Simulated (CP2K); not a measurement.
System: WS₂, space group P6_3/mmc (No. 194), 6 atoms in the cell.

```cif
data_structure
_symmetry_space_group_name_H-M 'P 1'
_symmetry_Int_Tables_number 1
_cell_length_a 3.1800
_cell_length_b 3.1800
_cell_length_c 12.5000
_cell_angle_alpha 90.000
_cell_angle_beta 90.000
_cell_angle_gamma 120.000
_cell_volume 109.47
loop_
_atom_site_label
_atom_site_type_symbol
_atom_site_fract_x
_atom_site_fract_y
_atom_site_fract_z
_atom_site_occupancy
W1 W 0.66667 0.33333 0.75000 1
W2 W 0.33333 0.66667 0.25000 1
S1 S 0.66667 0.33333 0.37500 1
S2 S 0.33333 0.66667 0.87500 1
S3 S 0.66667 0.33333 0.12500 1
S4 S 0.33333 0.66667 0.62500 1
```

Level of theory: TB-mBJ, POTENTIAL_UZH W GTH-PBE-q14, S GTH-PBE-q6; TZVP-MOLOPT-PBE-GTH basis, no spin polarisation, no spin-orbit coupling, 10×10×3 k mesh, Fermi-Dirac smearing of 0.026 eV; code CP2K.

What does the calculation give for the electronic structure? The path is Γ–M–K–Γ–A–L–H–A|L–M|K–H.

The material is gapped. The gap along this path is 1.16 eV and indirect, from the valence-band top at Γ to the conduction-band bottom between K and Γ; the smallest direct gap is 1.76 eV, at K. At K the lowest conduction band lies only 0.09 eV higher. The top valence level at Γ is a single band, not degenerate (spin aside). The top valence band spans 1.7 eV and the lowest conduction band 1.2 eV. The direct gaps are 1.76 eV at K, 2.67 eV at A and 1.84 eV at H.

This is a model potential without an energy functional, so only levels have meaning. The potentials were made for another functional. The basis of atomic orbitals isn't converged, which shifts gaps and empty levels. Spin-orbit coupling is left out, which matters for W.

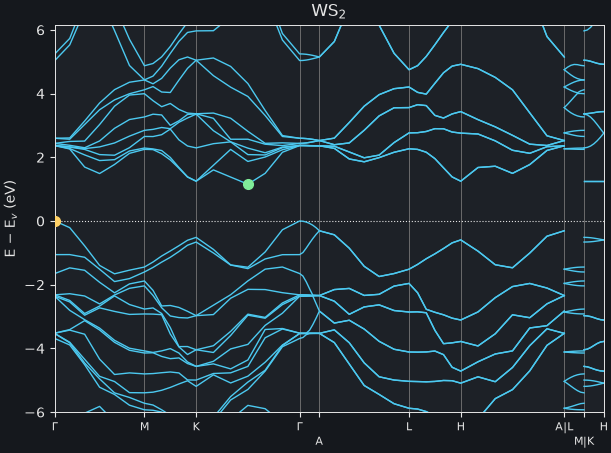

Band structure. Energies are counted from the top of the valence band. The path has few k points, so lines between them are rough.

Run time: the TB-mBJ band structure behind this (6 atoms in its input) took 81 s of wall time on 4 MPI ranks of Arm Neoverse V1. Launch command: `OMP_NUM_THREADS=1 mpirun -n 4 cp2k.psmp -i ws2_bands.inp -o ws2_bands.out`. The host was shared with other jobs, which can slow a run.
